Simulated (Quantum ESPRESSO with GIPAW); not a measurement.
# Reading a static ³¹P powder pattern: CsH₂PO₄

CsH₂PO₄, monoclinic, space group P2₁/m (No. 11). Shieldings were computed by the GIPAW method with PBEsol in Quantum ESPRESSO, after atoms and cell had been relaxed with PBEsol-D3(BJ). Shifts (zero: 85 % H₃PO₄ in water) follow from the shieldings by a line fitted to 4 measured values of other solids, which scatter about it by 0.0 ppm. The plot shows what the P site would give in a powder that doesn't spin, from the shielding tensor alone; couplings to other nuclei are left out, and 1.2 ppm of broadening is added. The tensor is scaled by the slope of the line, as the shift is.

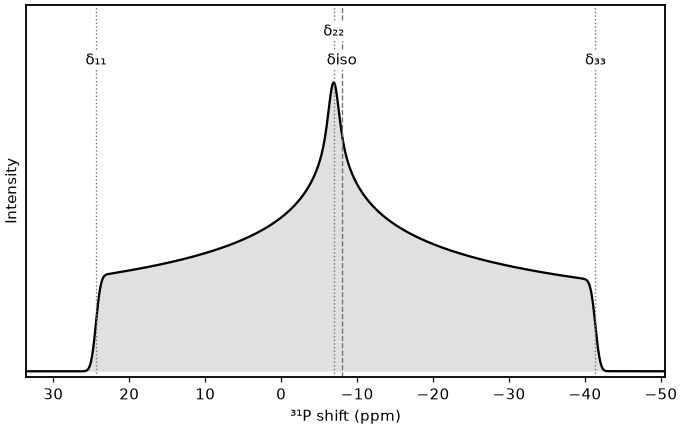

Each P atom has four O at 1.52 to 1.58 Å, none of them bridging. The pattern begins at δ₁₁ = 24.4 ppm, peaks at δ₂₂ = −6.9 ppm and ends at δ₃₃ = −41.4 ppm: the shifts with the field along each of the tensor's own axes. The span is 65.8 ppm; the mean of the three, −8.0 ppm, is where the line stands under fast magic-angle spinning.

Wall times in the study that this comes from, which may hold more runs than are used here (PBEsol, CsPH2O4, 16 atoms, k-mesh 3×3×2, cutoff 55 Ry), all on 4 MPI ranks of Arm Neoverse V1, shared host:

| program | run | wall time |
| --- | --- | --- |
| Quantum ESPRESSO's pw.x | SCF | 1.9 min |
| Quantum ESPRESSO's gipaw.x | NMR shieldings | 11 min |

Each time is that of one step. Some steps read the files of earlier runs, which need not all be listed here.

[This study's Quantum ESPRESSO runs used a patched development version (8.0dev).]
